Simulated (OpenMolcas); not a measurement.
Run report: V⁴⁺, multiconfigurational calculation

System: V⁴⁺, among 5 point charges of −2.6 e at 1.97 Å, trigonal bipyramid (D3h), axial distortion 0.9, whose field is part of the energies.
Method: state-averaged CASSCF, active space 1 electron in the shell 3d, basis ANO-RCC-VTZP, DKH2 scalar Hamiltonian, spin-orbit coupling by RASSI with atomic mean-field integrals (OpenMolcas).

Input:
```
&GATEWAY
Coord
1

V 0.0 0.0 0.0
Basis=ANO-RCC-VTZP
Group=NoSym
NoMove
AngMom=0.0 0.0 0.0
AMFI
XField
5 Angstrom 0
1.970000 0.000000 0.000000 -2.600000
-0.985000 1.706070 0.000000 -2.600000
-0.985000 -1.706070 0.000000 -2.600000
0.000000 0.000000 1.773000 -2.600000
0.000000 0.000000 -1.773000 -2.600000
&SEWARD
&RASSCF
FileOrb=start.orb
Symmetry=1
Spin=2
nActEl=1 0 0
Inactive=9
Ras2=5
CIRoot=5 5 1
SDav=5
CIMx=300
Iter=120 100
PrWF=0.3
OrbListing=Nothing
MaxOrb=0
SupSym
1
15 10 11 12 13 14 27 28 29 30 31 32 33 34 35 36
LevShft=1.5
>>> COPY $Project.JobIph JOB001
&RASSI
NrOfJobIphs=1 5
1 2 3 4 5
IphNames
JOB001
EJob
SpinOrbit
DIPRint=1.0
SOCoupling=1000.0
Subsets=2
Property=9
'ANGMOM' 1 'ANGMOM' 2 'ANGMOM' 3 'MLTPL  1' 1 'MLTPL  1' 2 'MLTPL  1' 3
'AMFI' 1 'AMFI' 2 'AMFI' 3
SOProperty=3
'ANGMOM' 1 'ANGMOM' 2 'ANGMOM' 3
```

The file start.orb holds starting orbitals from an earlier step. A driver script formed the levels outside the program, from RASSI's spin-orbit matrix and the active-space energies, averaged over the components of each term or state.

Launched with:
```bash
OMP_NUM_THREADS=1 MOLCAS_MEM=1689 MOLCAS_PROJECT=a pymolcas a.inp > a.log  # once for each step of the input, in one work folder
```

Output (extracts):
```
--- SEWARD ---
Basis set label: V.ANO-RCC...6S5P3D2F1G.

      Electronic valence basis set:
      ------------------
      Associated Effective Charge  23.000000 au
      Associated Actual Charge     23.000000 au
      Nuclear Model: Point charge

      Shell  nPrim  nBasis  Cartesian Spherical Contaminant
         s      21       6        X
         p      15       5        X
         d      10       3                 X
         f       6       2                 X
         g       4       1                 X
                  Relativistic Douglas-Kroll-Hess integrals:
                    - DKH order of Hamiltonian: 2
                    - DKH order of Properties : 0
                  Atomic mean-field integrals
--- RASSCF ---
Wave function specifications:
      -----------------------------

      Number of closed shell electrons          18
      Number of electrons in active shells       1
      Max number of holes in RAS1 space          0
      Max nr of electrons in RAS3 space          0
      Number of inactive orbitals                9
      Number of active orbitals                  5
      Number of secondary orbitals              45
      Spin quantum number                      0.5
      State symmetry                             1
Orbital specifications:
      -----------------------

      Symmetry species                           1
                                                 a
      Frozen orbitals                            0
      Inactive orbitals                          9
      Active orbitals                            5
      RAS1 orbitals                              0
      RAS2 orbitals                              5
      RAS3 orbitals                              0
      Secondary orbitals                        45
      Deleted orbitals                           0
      Number of basis functions                 59
      Number of CSFs                             5
      Number of root(s) required                 5
      Iter CI   SX   CI       RASSCF       Energy    max ROT     max BLB   max BLB  Level Ln srch  Step   QN
          iter iter root      energy       change     param      element    value   shift minimum  type update
 Nr of preliminary CI iterations:   1
        1   1   10    0  -959.01289390    0.00E+00   2.35E-01*   9  23 1 -5.72E-01*  0.80   0.00    SX    NO
        2   1   10    0  -959.27450743   -2.62E-01* -7.97E-02    8  25 1 -6.81E-02*  0.84   0.00    SX    NO
        3   1    9    0  -959.28823250   -1.37E-02* -2.65E-02    8  25 1 -2.18E-02*  0.87   0.00    SX    NO
        4   1    9    0  -959.28972056   -1.49E-03* -1.01E-02    9  26 1 -6.60E-03*  0.88   0.00    SX    NO
        5   1    8    0  -959.28989355   -1.73E-04* -5.26E-03    9  26 1 -2.03E-03*  0.89   1.53    LS   YES
        6   1    7    0  -959.28991715   -2.36E-05* -6.76E-04    9  20 1 -4.51E-04*  0.89   1.02    QN   YES
        7   1    6    0  -959.28991781   -6.61E-07* -3.33E-04    9  20 1 -1.66E-04*  0.89   1.49    LS   YES
        8   1    5    0  -959.28991789   -8.09E-08* -5.55E-05    9  23 1  4.65E-05   0.89   1.00    QN   YES
        9   1    4    0  -959.28991790   -4.13E-09  -4.56E-06    9  40 1  9.97E-06   0.89   1.07    QN   YES
      Convergence after  9 iterations
       10   1    4    0  -959.28991790   -8.56E-11  -4.56E-06    9  40 1  2.23E-06   0.89   1.07    QN   YES
      Natural orbitals and occupation numbers for root  1
      sym 1:   0.000000   0.000000   0.000000   0.000000   1.000000
      Natural orbitals and occupation numbers for root  2
      sym 1:   1.000000  -0.000000   0.000000  -0.000000  -0.000000
      Natural orbitals and occupation numbers for root  3
      sym 1:  -0.000000  -0.000000  -0.000000   1.000000  -0.000000
::    RASSCF root number  1 Total energy:   -959.31054354
::    RASSCF root number  2 Total energy:   -959.31054354
::    RASSCF root number  3 Total energy:   -959.29024951
::    RASSCF root number  4 Total energy:   -959.29024951
::    RASSCF root number  5 Total energy:   -959.24800338
--- RASSI ---
SPIN-FREE ENERGIES:
  (Shifted by EMIN (a.u.) =       -959.3105435430)

 SF State       Relative EMIN(au)   Rel lowest level(eV)    D:o, cm**(-1)      L_eff

     1             0.0000000000        0.0000000000              0.0000         2.0
     2             0.0000000012        0.0000000322              0.0003         2.0
     3             0.0202940291        0.5522286639           4454.0246         2.0
     4             0.0202940291        0.5522286639           4454.0246         2.0
     5             0.0625401662        1.7018046189          13725.9799         2.0
     Dipole printing threshold changed to   1.00000000E+00

++ Dipole transition strengths (spin-free states):
   -----------------------------------------------
     for osc. strength at least  1.00000000E+00

  ( Max oscillator strength is only    1.7266021843434294E-032 )
--
Eigenvalues of complex Hamiltonian:
   -----------------------------------
  (Shifted by EMIN (a.u.) =       -959.3105435430)

 SO State       Relative EMIN(au)   Rel lowest level(eV)    D:o, cm**(-1)     J-value

     1            -0.0011409097        0.0000000000              0.0000         1.1
     2            -0.0011409097        0.0000000000              0.0000         1.1
     3             0.0010868166        0.0606195224            488.9294         1.2
     4             0.0010868166        0.0606195224            488.9294         1.2
     5             0.0197025985        0.5671807523           4574.6213         1.9
     6             0.0197025985        0.5671807523           4574.6213         1.9
     7             0.0208951809        0.5996325735           4836.3629         1.9
     8             0.0208951809        0.5996325735           4836.3629         1.9
     9             0.0625845394        1.7340578096          13986.1195         2.1
    10             0.0625845394        1.7340578096          13986.1195         2.1
Weights of the five most important spin-orbit-free states for each spin-orbit state.

 SO State  Total energy (au)           Spin-free states, spin, and weights
 -------------------------------------------------------------------------------------------------------
    1        -0.001141       1 0.5  0.4988    2 0.5  0.4988    3 0.5  0.0012    4 0.5  0.0012    5 0.5  0.0000
    2        -0.001141       1 0.5  0.4988    2 0.5  0.4988    3 0.5  0.0012    4 0.5  0.0012    5 0.5  0.0000
    3         0.001087       2 0.5  0.5000    1 0.5  0.5000    4 0.5  0.0000    3 0.5  0.0000    5 0.5  0.0000
    4         0.001087       2 0.5  0.5000    1 0.5  0.5000    4 0.5  0.0000    3 0.5  0.0000    5 0.5  0.0000
    5         0.019703       4 0.5  0.4995    3 0.5  0.4995    5 0.5  0.0010    1 0.5  0.0000    2 0.5  0.0000
    6         0.019703       4 0.5  0.4995    3 0.5  0.4995    5 0.5  0.0010    1 0.5  0.0000    2 0.5  0.0000
    7         0.020895       3 0.5  0.4988    4 0.5  0.4988    2 0.5  0.0012    1 0.5  0.0012    5 0.5  0.0000
    8         0.020895       3 0.5  0.4988    4 0.5  0.4988    2 0.5  0.0012    1 0.5  0.0012    5 0.5  0.0000
    9         0.062585       5 0.5  0.9990    4 0.5  0.0005    3 0.5  0.0005    2 0.5  0.0000    1 0.5  0.0000
   10         0.062585       5 0.5  0.9990    4 0.5  0.0005    3 0.5  0.0005    2 0.5  0.0000    1 0.5  0.0000
 -------------------------------------------------------------------------------------------------------
```

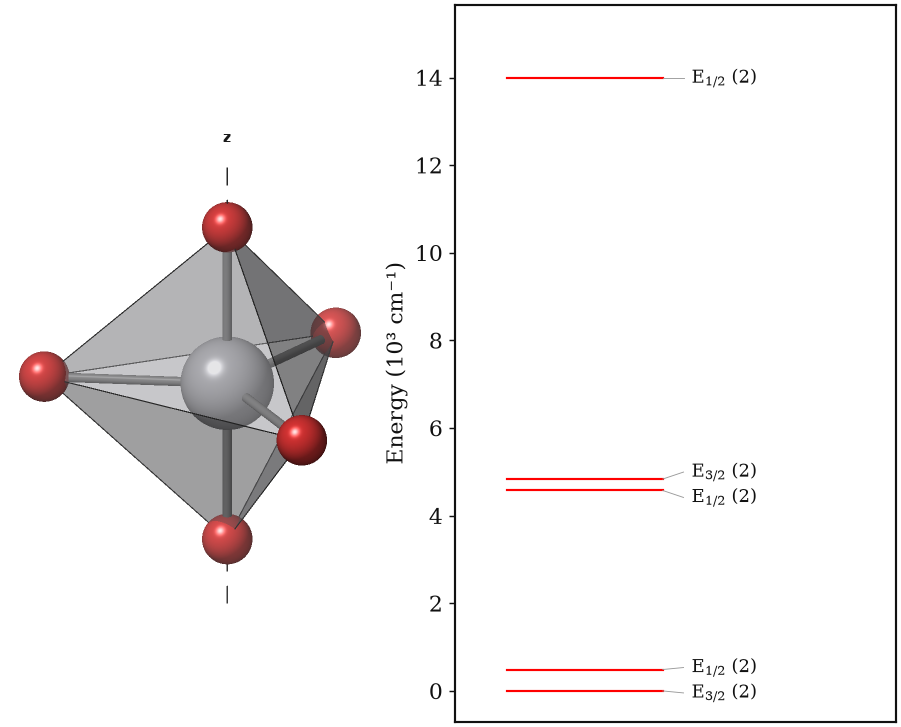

*V⁴⁺ (3d) among 5 point charges of −2.6 e at 1.97 Å, arranged as: trigonal bipyramid (D3h), axial distortion 0.9, with its levels. Labels give the representation in O, Td, D4 or D3 as the site allows (double group for half-integer spin) where it could be assigned and, in brackets, the degeneracy; spin-free states, where drawn, share the zero of the spin-orbit levels.*

The ground level is E₃/₂, a Kramers doublet, 100 % from states of spin multiplicity 2. Its principal g values are 0.00, 0.00 and 2.00, easy-axis. The next level lies at 489 cm⁻¹ (E₁/₂).

Summary:

- outcome: converged
- energy of the lowest spin-free term: −959.31054 hartree
- energy of the lowest spin-orbit level: −959.31168 hartree
- largest spread among components of a term: 0.0 cm⁻¹
- hardware: 1 thread of Intel Xeon (Granite Rapids), 12 GiB of memory available, shared host
- wall time: 8 s

Notes:

Caveats: point charges lack covalency, field too small at true ligand charges.
